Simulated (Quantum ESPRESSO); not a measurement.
# GaAs: infrared lines

GaAs (space group F4̄3m, No. 216); a = 5.601 Å. Zone-centre modes computed with LDA in Quantum ESPRESSO (a plane-wave cutoff of 1088 eV and 10 × 10 × 10 k-points), at the computed lattice constants. Each line is drawn with a width of 6 cm⁻¹, chosen for the plot; the lines are those of transverse modes, and the longitudinal ones of polar modes lie higher.

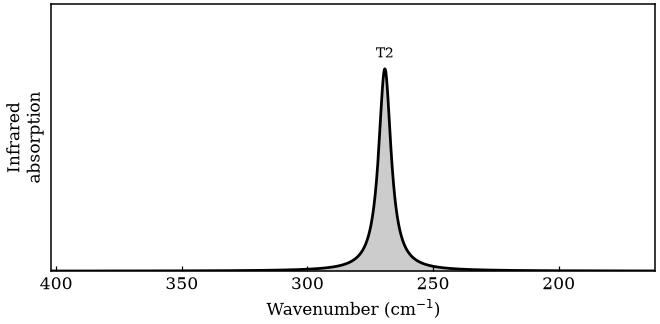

With two atoms in the primitive cell there are 3 optical modes. The two transverse ones lie at 269.2 cm⁻¹; the longitudinal one is lifted by its electric field.

Measured cost of this study's runs, whether or not they are used above (LDA, GaAs, 2 atoms, k-mesh 10×10×10, cutoff 80 Ry), on shared hosts:

| program | run | hardware | wall time |
| --- | --- | --- | --- |
| Quantum ESPRESSO's pw.x | SCF | 4 MPI ranks of Intel Xeon at 2.50GHz (Skylake/Cascade Lake) | 1.8 min |
| Quantum ESPRESSO's ph.x | phonons by linear response | 4 MPI ranks of Intel Xeon at 2.50GHz (Skylake/Cascade Lake) | 26 min |
| Quantum ESPRESSO's dynmat.x | zone-centre modes, IR and Raman | 1 thread of Intel Xeon at 2.50GHz (Skylake/Cascade Lake) | 1.2 s |

Each time is that of one step. Some steps read the files of earlier runs, which need not all be listed here.

[This study's Quantum ESPRESSO runs used version 7.5.]
